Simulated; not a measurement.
**C8H21GeN: one molecule under many settings**

Aim: run C8H21GeN under a spread of inputs, and see what each costs and gives.

The runs use an electronic-structure code, Gaussian basis; the settings change from run to run.

## (1) The relaxed structure

The geometry comes from an earlier relaxation with PBE0-D4 in a triple-zeta def2 set; it is a stationary point, not always the lowest conformer.

SMILES `CC(C)(C)[N]([GeH3])C(C)(C)C`, 31 atoms, charge 0, spin multiplicity 1.

Atoms are counted from 1 here; the program's logs count them from 0.

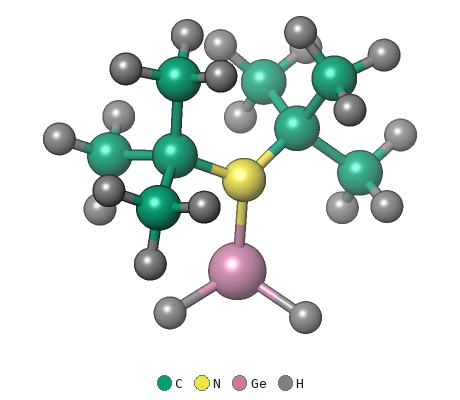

The structure; carbon teal, nitrogen yellow, germanium pink, hydrogen grey.

Coordinates:

```tsv
atom	x (Å)	y (Å)	z (Å)
C1	-1.02769	-1.69843	-0.79203
C2	-1.25645	-0.40945	0.00470
C3	-1.62550	-0.74855	1.45796
C4	-2.51279	0.25887	-0.56441
N5	-0.12758	0.54984	-0.08856
Ge6	-0.21472	1.72710	-1.53119
C7	1.25816	0.21272	0.34021
C8	1.90708	1.48770	0.89179
C9	2.10923	-0.33457	-0.81497
C10	1.34474	-0.80084	1.48165
H11	-1.91316	-2.33834	-0.74167
H12	-0.18548	-2.27573	-0.41047
H13	-0.83527	-1.47195	-1.84392
H14	-0.96472	-1.47641	1.91934
H15	-2.63243	-1.17243	1.48286
H16	-1.62469	0.15919	2.06457
H17	-2.74386	1.18164	-0.02883
H18	-3.35900	-0.42072	-0.45172
H19	-2.43260	0.47955	-1.63153
H20	1.12759	2.44764	-1.70924
H21	-1.29470	2.79408	-1.29117
H22	-0.51862	1.00663	-2.86720
H23	1.32025	1.86590	1.73120
H24	1.98150	2.27795	0.14578
H25	2.91981	1.27347	1.24267
H26	1.69290	-1.26520	-1.20360
H27	3.13042	-0.53534	-0.47952
H28	2.17557	0.37683	-1.64144
H29	2.40017	-0.92528	1.73341
H30	0.96173	-1.78479	1.21496
H31	0.83242	-0.44838	2.37626
```

## (2) CCSD/aug-cc-pVDZ

Set apart from the defaults: coordinates scaled by 1.25, high accuracy.

Contents of in.yaml:

```yaml
crystal:
  periodic: [false, false, false]
  atoms:
    - {symbol: C, position_ang: [-1.284616, -2.123037, -0.990042]}
    - {symbol: C, position_ang: [-1.570563, -0.511807, 0.005870]}
    - {symbol: C, position_ang: [-2.031879, -0.935693, 1.822454]}
    - {symbol: C, position_ang: [-3.140992, 0.323583, -0.705512]}
    - {symbol: N, position_ang: [-0.159475, 0.687302, -0.110700]}
    - {symbol: Ge, position_ang: [-0.268398, 2.158881, -1.913981]}
    - {symbol: C, position_ang: [1.572705, 0.265896, 0.425258]}
    - {symbol: C, position_ang: [2.383853, 1.859630, 1.114731]}
    - {symbol: C, position_ang: [2.636539, -0.418217, -1.018715]}
    - {symbol: C, position_ang: [1.680919, -1.001046, 1.852056]}
    - {symbol: H, position_ang: [-2.391455, -2.922927, -0.927092]}
    - {symbol: H, position_ang: [-0.231852, -2.844663, -0.513081]}
    - {symbol: H, position_ang: [-1.044082, -1.839942, -2.304897]}
    - {symbol: H, position_ang: [-1.205904, -1.845510, 2.399178]}
    - {symbol: H, position_ang: [-3.290542, -1.465537, 1.853579]}
    - {symbol: H, position_ang: [-2.030859, 0.198992, 2.580715]}
    - {symbol: H, position_ang: [-3.429822, 1.477055, -0.036033]}
    - {symbol: H, position_ang: [-4.198754, -0.525901, -0.564649]}
    - {symbol: H, position_ang: [-3.040753, 0.599433, -2.039411]}
    - {symbol: H, position_ang: [1.409493, 3.059552, -2.136546]}
    - {symbol: H, position_ang: [-1.618378, 3.492597, -1.613960]}
    - {symbol: H, position_ang: [-0.648272, 1.258283, -3.583996]}
    - {symbol: H, position_ang: [1.650318, 2.332369, 2.163999]}
    - {symbol: H, position_ang: [2.476871, 2.847439, 0.182223]}
    - {symbol: H, position_ang: [3.649760, 1.591841, 1.553342]}
    - {symbol: H, position_ang: [2.116119, -1.581495, -1.504505]}
    - {symbol: H, position_ang: [3.913026, -0.669168, -0.599395]}
    - {symbol: H, position_ang: [2.719464, 0.471034, -2.051799]}
    - {symbol: H, position_ang: [3.000216, -1.156597, 2.166759]}
    - {symbol: H, position_ang: [1.202165, -2.230993, 1.518695]}
    - {symbol: H, position_ang: [1.040524, -0.560479, 2.970328]}
basis:
  gaussian: {orbitals: aug-cc-pVDZ}
hamiltonian: {xc: {name: HF}}
correlation: {method: ccsd}
accuracy: high
```

On the command line:

```bash
dft run in.yaml --threads 11 --pin off --events-out ev --progress --plain --max-ram 166912MiB --backend cuda --devices 0, --max-vram 75GiB
```

What it wrote (excerpt; [...] marks lines left out):

```text
Functional definition: HF
  name "HF"
  cite "Fock, Z. Phys. 61, 126 (1930) doi:10.1007/BF01340294"
  parent pbe
[...]
8949 factors; integrals over basis functions are off by at most 1.8e-8 eV
[...]
mean field -66500.10191821 eV, -2443.8336701062 hartree, gradient 1.5e-8 eV, S^2 0.000000; 0 other end points of the search recorded, 0 dependent functions left out; unrestricted orbitals would lower it
18 core orbitals not correlated: weight in the atoms' cores, before any rotation towards them, 1.000 or more for the frozen orbitals, at most 0.000 for the correlated occupied ones
reference -66500.10191821 eV, -2443.8336701062 hartree; 36, 36 occupied and 378, 378 virtual orbitals, 8949 factors
second order -46.54234903 eV of doubles, -0.00000000 eV of singles
cycle   1  -47.57538406 eV  change    -1.0e0 eV  update   2.3e-1
[...]
cycle  29  -50.28687603 eV  change    6.0e-9 eV  update   4.8e-9
Total energy: -66550.38879424 eV, -2445.6816787145 hartree
```

It took 68 s on 1 × H100 with 11 threads of AMD EPYC 7R13, shared host; peak host memory 3.1 GiB.

T1 0.017.

## (3) PBE-QIDH/aug-cc-pVTZ

Set apart from the defaults: atoms shaken by 0.08 Å, a grid of angular degree 11.

Contents of in.yaml:

```yaml
crystal:
  periodic: [false, false, false]
  atoms:
    - {symbol: C, position_ang: [-1.057264, -1.670512, -0.934554]}
    - {symbol: C, position_ang: [-1.114288, -0.477514, -0.082382]}
    - {symbol: C, position_ang: [-1.648906, -0.673159, 1.340368]}
    - {symbol: C, position_ang: [-2.582214, 0.121231, -0.512812]}
    - {symbol: N, position_ang: [-0.110666, 0.425196, -0.084470]}
    - {symbol: Ge, position_ang: [-0.400795, 1.707777, -1.518014]}
    - {symbol: C, position_ang: [1.042125, 0.179573, 0.430018]}
    - {symbol: C, position_ang: [1.984883, 1.537237, 0.989261]}
    - {symbol: C, position_ang: [2.149626, -0.236135, -0.869040]}
    - {symbol: C, position_ang: [1.314671, -0.906488, 1.498123]}
    - {symbol: H, position_ang: [-1.909970, -2.371630, -0.682844]}
    - {symbol: H, position_ang: [-0.115552, -2.201505, -0.369555]}
    - {symbol: H, position_ang: [-0.826776, -1.489343, -1.763134]}
    - {symbol: H, position_ang: [-0.886391, -1.618227, 2.009216]}
    - {symbol: H, position_ang: [-2.646744, -1.135602, 1.443204]}
    - {symbol: H, position_ang: [-1.579289, 0.212355, 2.215041]}
    - {symbol: H, position_ang: [-2.759072, 1.098101, 0.020567]}
    - {symbol: H, position_ang: [-3.321465, -0.429033, -0.625292]}
    - {symbol: H, position_ang: [-2.438086, 0.448424, -1.638249]}
    - {symbol: H, position_ang: [1.229372, 2.510191, -1.694955]}
    - {symbol: H, position_ang: [-1.367239, 2.744152, -1.161325]}
    - {symbol: H, position_ang: [-0.487359, 0.937428, -2.835095]}
    - {symbol: H, position_ang: [1.220938, 1.944159, 1.641195]}
    - {symbol: H, position_ang: [1.926080, 2.385075, 0.123223]}
    - {symbol: H, position_ang: [2.898751, 1.330807, 1.345597]}
    - {symbol: H, position_ang: [1.621767, -1.253383, -1.212685]}
    - {symbol: H, position_ang: [3.110470, -0.508229, -0.559043]}
    - {symbol: H, position_ang: [2.204918, 0.440401, -1.650795]}
    - {symbol: H, position_ang: [2.397456, -0.916388, 1.648269]}
    - {symbol: H, position_ang: [0.933276, -1.803577, 1.206380]}
    - {symbol: H, position_ang: [0.806230, -0.464004, 2.340910]}
basis:
  gaussian: {orbitals: aug-cc-pVTZ, final_grid: {core_spheres: 5, valence_spheres: 4, degree: 11}}
hamiltonian: {xc: {name: PBE-QIDH}}
output: {forces: true}
```

Launched as before.

What it wrote:

```text
Functional definition: PBE-QIDH
  name "PBE-QIDH"
  cite "Brémond, Sancho-García, Pérez-Jiménez & Adamo, J. Chem. Phys. 141, 031101 (2014) doi:10.1063/1.4890314"
  cite "Perdew, Burke & Ernzerhof, Phys. Rev. Lett. 77, 3865 (1996) doi:10.1103/PhysRevLett.77.3865"
  parameter a = 3^(-1/3)
  parameter c = 1/3
  exchange = (1 - a)*pbe_x + a*exact_x
  correlation = (1 - c)*pbe_c + c*(mp2_os + mp2_ss)
5343 factors; integrals over basis functions are off by at most 1.0e-3 eV
mean field evaluation 1: about -66578.3316 eV, gradient 7.8e1 eV
mean field evaluation 2: about -66578.5021 eV, gradient 7.8e1 eV
mean field evaluation 4: about -66593.2212 eV, gradient 1.2e1 eV
mean field evaluation 8: about -66593.5851 eV, gradient 2.2e-1 eV
mean field evaluation 16: about -66593.5853 eV, gradient 1.6e-4 eV
mean field -66593.58528185 eV, -2447.2691203547 hartree, gradient 6.0e-6 eV, S^2 0.000000; 0 other end points of the search recorded, 0 dependent functions left out
18 core orbitals not correlated: weight in the atoms' cores, before any rotation towards them, 1.000 or more for the frozen orbitals, at most 0.000 for the correlated occupied ones
reference -66593.58531717 eV, -2447.2691216525 hartree; 36, 36 occupied and 902, 902 virtual orbitals, 5343 factors
second order -59.55220666 eV of doubles, -0.00000000 eV of singles
the calculation of the forces begins
Total energy: -66613.43605272 eV, -2447.9986227288 hartree
Atom 0 at    -1.057264    -1.670512    -0.934554 Å, force    -0.210679    -6.228773    15.687770 eV/Å
Atom 1 at    -1.114288    -0.477514    -0.082382 Å, force    -7.714858     0.131591     2.185849 eV/Å
Atom 2 at    -1.648906    -0.673159     1.340368 Å, force     2.884281    -3.192762     5.986392 eV/Å
Atom 3 at    -2.582214     0.121231    -0.512812 Å, force     9.074708     8.637707    -2.565267 eV/Å
Atom 4 at    -0.110666     0.425196    -0.084470 Å, force    -4.292034     4.853500    -3.574644 eV/Å
Atom 5 at    -0.400795     1.707777    -1.518014 Å, force     4.806762    -0.309122     0.297484 eV/Å
Atom 6 at     1.042125     0.179573     0.430018 Å, force    12.337458     0.173667    -0.507424 eV/Å
Atom 7 at     1.984883     1.537237     0.989261 Å, force    -7.548257     1.618479    -4.296891 eV/Å
Atom 8 at     2.149626    -0.236135    -0.869040 Å, force    -4.323743    -3.972042     2.067340 eV/Å
Atom 9 at     1.314671    -0.906488     1.498123 Å, force     0.366437     4.208649    -0.353791 eV/Å
Atom 10 at    -1.909970    -2.371630    -0.682844 Å, force     0.981134     1.003329    -0.985351 eV/Å
Atom 11 at    -0.115552    -2.201505    -0.369555 Å, force    -2.129200     0.456973    -2.068319 eV/Å
Atom 12 at    -0.826776    -1.489343    -1.763134 Å, force     2.897083     2.400816   -12.799258 eV/Å
Atom 13 at    -0.886391    -1.618227     2.009216 Å, force    -2.574161     2.694040    -1.960036 eV/Å
Atom 14 at    -2.646744    -1.135602     1.443204 Å, force     0.482405     0.370955    -0.320068 eV/Å
Atom 15 at    -1.579289     0.212355     2.215041 Å, force    -0.081422    -2.060854    -3.257579 eV/Å
Atom 16 at    -2.759072     1.098101     0.020567 Å, force    -0.175884    -1.308437    -0.390440 eV/Å
Atom 17 at    -3.321465    -0.429033    -0.625292 Å, force    -6.570548    -5.693559     0.104577 eV/Å
Atom 18 at    -2.438086     0.448424    -1.638249 Å, force    -0.355038    -0.296917     1.761641 eV/Å
Atom 19 at     1.229372     2.510191    -1.694955 Å, force    -2.733968    -1.087986     0.210193 eV/Å
Atom 20 at    -1.367239     2.744152    -1.161325 Å, force    -0.866085     0.680296     0.172682 eV/Å
Atom 21 at    -0.487359     0.937428    -2.835095 Å, force    -0.379630     0.162717     0.100839 eV/Å
Atom 22 at     1.220938     1.944159     1.641195 Å, force     0.638203     0.306385     1.178503 eV/Å
Atom 23 at     1.926080     2.385075     0.123223 Å, force     0.845476    -2.456001     1.989087 eV/Å
Atom 24 at     2.898751     1.330807     1.345597 Å, force     2.997952    -0.900505     1.238639 eV/Å
Atom 25 at     1.621767    -1.253383    -1.212685 Å, force     1.478857     2.143649     0.164554 eV/Å
Atom 26 at     3.110470    -0.508229    -0.559043 Å, force     1.445920    -0.223879     0.773109 eV/Å
Atom 27 at     2.204918     0.440401    -1.650795 Å, force    -0.234343     1.435899    -1.386227 eV/Å
Atom 28 at     2.397456    -0.916388     1.648269 Å, force    -0.397080    -0.207031     0.032069 eV/Å
Atom 29 at     0.933276    -1.803577     1.206380 Å, force    -0.779631    -2.600597    -0.363516 eV/Å
Atom 30 at     0.806230    -0.464004     2.340910 Å, force     0.129884    -0.740187     0.878081 eV/Å
Dipole moment:    -0.449719    -0.019962    -0.075281 e Å
```

Run time: 19 s. Hardware: 1 × H100 with 11 threads of AMD EPYC 7R13, shared host; peak host memory 20 GiB.

Largest force 16.880 eV/Å, dipole 2.19 D.

## (4) BLYP/aug-pcseg-2

Set apart from the defaults: charge -1, multiplicity 2, D3(BJ) with three-body dispersion, the search for lower states set to off.

Contents of in.yaml:

```yaml
crystal:
  periodic: [false, false, false]
  atoms:
    - {symbol: C, position_ang: [-1.027693, -1.698429, -0.792034]}
    - {symbol: C, position_ang: [-1.256450, -0.409446, 0.004696]}
    - {symbol: C, position_ang: [-1.625503, -0.748555, 1.457963]}
    - {symbol: C, position_ang: [-2.512794, 0.258866, -0.564410]}
    - {symbol: N, position_ang: [-0.127580, 0.549842, -0.088560]}
    - {symbol: Ge, position_ang: [-0.214718, 1.727104, -1.531185]}
    - {symbol: C, position_ang: [1.258164, 0.212717, 0.340207]}
    - {symbol: C, position_ang: [1.907082, 1.487704, 0.891785]}
    - {symbol: C, position_ang: [2.109231, -0.334574, -0.814972]}
    - {symbol: C, position_ang: [1.344736, -0.800837, 1.481645]}
    - {symbol: H, position_ang: [-1.913164, -2.338342, -0.741674]}
    - {symbol: H, position_ang: [-0.185482, -2.275731, -0.410465]}
    - {symbol: H, position_ang: [-0.835266, -1.471954, -1.843917]}
    - {symbol: H, position_ang: [-0.964723, -1.476408, 1.919343]}
    - {symbol: H, position_ang: [-2.632433, -1.172430, 1.482863]}
    - {symbol: H, position_ang: [-1.624687, 0.159194, 2.064572]}
    - {symbol: H, position_ang: [-2.743858, 1.181644, -0.028826]}
    - {symbol: H, position_ang: [-3.359003, -0.420720, -0.451719]}
    - {symbol: H, position_ang: [-2.432602, 0.479546, -1.631529]}
    - {symbol: H, position_ang: [1.127594, 2.447641, -1.709237]}
    - {symbol: H, position_ang: [-1.294702, 2.794077, -1.291168]}
    - {symbol: H, position_ang: [-0.518618, 1.006626, -2.867197]}
    - {symbol: H, position_ang: [1.320255, 1.865895, 1.731199]}
    - {symbol: H, position_ang: [1.981497, 2.277952, 0.145778]}
    - {symbol: H, position_ang: [2.919808, 1.273473, 1.242673]}
    - {symbol: H, position_ang: [1.692895, -1.265196, -1.203604]}
    - {symbol: H, position_ang: [3.130421, -0.535335, -0.479516]}
    - {symbol: H, position_ang: [2.175571, 0.376827, -1.641439]}
    - {symbol: H, position_ang: [2.400173, -0.925278, 1.733407]}
    - {symbol: H, position_ang: [0.961732, -1.784794, 1.214956]}
    - {symbol: H, position_ang: [0.832419, -0.448383, 2.376262]}
basis:
  gaussian: {orbitals: aug-pcseg-2}
total_charge: -1
magnetization: {spin_polarized: true, initial_magnetization: 1}
hamiltonian: {xc: {name: BLYP}, dispersion: d3bjatm}
scf: {lower_state_search: off}
```

Launched as before.

What it wrote (excerpt; [...] marks lines left out):

```text
Functional definition: BLYP
  name "BLYP"
  cite "Becke, Phys. Rev. A 38, 3098 (1988) doi:10.1103/PhysRevA.38.3098"
  cite "Lee, Yang & Parr, Phys. Rev. B 37, 785 (1988) doi:10.1103/PhysRevB.37.785"
[...]
3534 factors; their error is unknown
[...]
a density is far from that of the atoms, so the factors are made again for it
5566 factors; integrals over basis functions are off by at most 1.1e-3 eV
[...]
mean field -66646.79687237 eV, -2449.2246102380 hartree, gradient 4.8e-6 eV, S^2 0.750012; 0 other end points of the search recorded, 9 dependent functions left out
reference -66646.79717918 eV, -2449.2246215132 hartree; 55, 54 occupied and 892, 893 virtual orbitals, 5566 factors
Total energy: -66648.82680369 eV, -2449.2992088384 hartree
Checks for a lower state left out: stability, starts, cluster_reference, orbital_swaps, neighbouring_geometries, increment
```

It took 17 s on 1 × H100 with 11 threads of AMD EPYC 7R13, shared host; peak host memory 1.9 GiB.

⟨S²⟩ 0.750.

## (5) PBE-QIDH/ANO-RCC-VTZP

Options: charge -1, multiplicity 2.

Edit in.yaml of step 4 so:

```diff
@@ -35,6 +35,6 @@
 basis:
-  gaussian: {orbitals: aug-pcseg-2}
+  gaussian: {orbitals: ANO-RCC-VTZP}
 total_charge: -1
 magnetization: {spin_polarized: true, initial_magnetization: 1}
-hamiltonian: {xc: {name: BLYP}, dispersion: d3bjatm}
-scf: {lower_state_search: off}
+hamiltonian: {xc: {name: PBE-QIDH}}
+output: {forces: true}
```

Launched as before.

What it wrote (excerpt; [...] marks lines left out):

```text
Functional definition: PBE-QIDH
  name "PBE-QIDH"
  cite "Brémond, Sancho-García, Pérez-Jiménez & Adamo, J. Chem. Phys. 141, 031101 (2014) doi:10.1063/1.4890314"
  cite "Perdew, Burke & Ernzerhof, Phys. Rev. Lett. 77, 3865 (1996) doi:10.1103/PhysRevLett.77.3865"
[...]
3453 factors; integrals over basis functions are off by at most 1.1e-3 eV
[...]
mean field -67197.12410574 eV, -2469.4487630392 hartree, gradient 1.1e-6 eV, S^2 0.750340; 7 other end points of the search recorded, 0 dependent functions left out
18 core orbitals not correlated: weight in the atoms' cores, before any rotation towards them, 1.000 or more for the frozen orbitals, at most 0.000 for the correlated occupied ones
reference -67197.12412675 eV, -2469.4487638113 hartree; 37, 36 occupied and 552, 553 virtual orbitals, 3453 factors
second order -67.41166162 eV of doubles, -0.00000000 eV of singles
[...]
Atom 21 at    -0.518618     1.006626    -2.867197 Å, force     0.048150     0.101500     0.209137 eV/Å
Atom 22 at     1.320255     1.865895     1.731199 Å, force     0.044038    -0.053478    -0.102810 eV/Å
Atom 23 at     1.981497     2.277952     0.145778 Å, force    -0.017301    -0.117457     0.089637 eV/Å
Atom 24 at     2.919808     1.273473     1.242673 Å, force    -0.136902     0.015746    -0.060593 eV/Å
Atom 25 at     1.692895    -1.265196    -1.203604 Å, force     0.045831     0.118931     0.052917 eV/Å
Atom 26 at     3.130421    -0.535335    -0.479516 Å, force    -0.128875     0.021737    -0.049642 eV/Å
Atom 27 at     2.175571     0.376827    -1.641439 Å, force    -0.014962    -0.083003     0.110461 eV/Å
Atom 28 at     2.400173    -0.925278     1.733407 Å, force    -0.169595     0.018063    -0.056736 eV/Å
Atom 29 at     0.961732    -1.784794     1.214956 Å, force     0.049338     0.121057     0.020049 eV/Å
Atom 30 at     0.832419    -0.448383     2.376262 Å, force     0.045183    -0.015747    -0.108534 eV/Å
Dipole moment:    -0.084978     0.179191     0.279852 e Å
```

It took 56 s on 1 × H100 with 11 threads of AMD EPYC 7R13, shared host; peak host memory 10 GiB.

Largest force 0.276 eV/Å, ⟨S²⟩ 0.750.

## (6) BCCD(T)/STO-3G

Options: a grid of angular degree 11, high accuracy, the search for lower states set to off.

Edit in.yaml of step 5 so:

```diff
@@ -35,6 +35,6 @@
 basis:
-  gaussian: {orbitals: ANO-RCC-VTZP}
-total_charge: -1
-magnetization: {spin_polarized: true, initial_magnetization: 1}
-hamiltonian: {xc: {name: PBE-QIDH}}
-output: {forces: true}
+  gaussian: {orbitals: STO-3G, final_grid: {core_spheres: 5, valence_spheres: 4, degree: 11}}
+hamiltonian: {xc: {name: HF}}
+correlation: {method: bccd_t}
+accuracy: high
+scf: {lower_state_search: off}
```

On the command line:

```bash
dft run in.yaml --threads 11 --pin off --events-out ev --progress --plain --max-ram 166912MiB --backend cpu
```

What it wrote (excerpt; [...] marks lines left out):

```text
Functional definition: HF
  name "HF"
  cite "Fock, Z. Phys. 61, 126 (1930) doi:10.1007/BF01340294"
  parent pbe
[...]
2075 factors; integrals over basis functions are off by at most 6.0e-9 eV
[...]
mean field -65769.97673978 eV, -2417.0020646956 hartree, gradient 4.3e-8 eV, S^2 0.000000; 0 other end points of the search recorded, 0 dependent functions left out
18 core orbitals not correlated: weight in the atoms' cores, before any rotation towards them, 1.000 or more for the frozen orbitals, at most 0.000 for the correlated occupied ones
reference -65769.97673978 eV, -2417.0020646956 hartree; 36, 36 occupied and 30, 30 virtual orbitals, 2075 factors
second order -13.80982324 eV of doubles, -0.00000000 eV of singles
cycle   1  -16.70785485 eV  change    -2.9e0 eV  update   1.2e-1
[...]
cycle  20  -18.11002751 eV  change   -4.1e-9 eV  update   3.4e-9
perturbative correction -0.18271535 eV, -0.0067146652 hartree
Total energy: -65788.26948264 eV, -2417.6743105965 hartree
Checks for a lower state left out: stability, starts, cluster_reference, orbital_swaps, neighbouring_geometries, increment
```

Wall time 6 s (11 threads of AMD EPYC 7R13, shared host); peak memory 1.7 GiB.

[end of part 1 of 2]
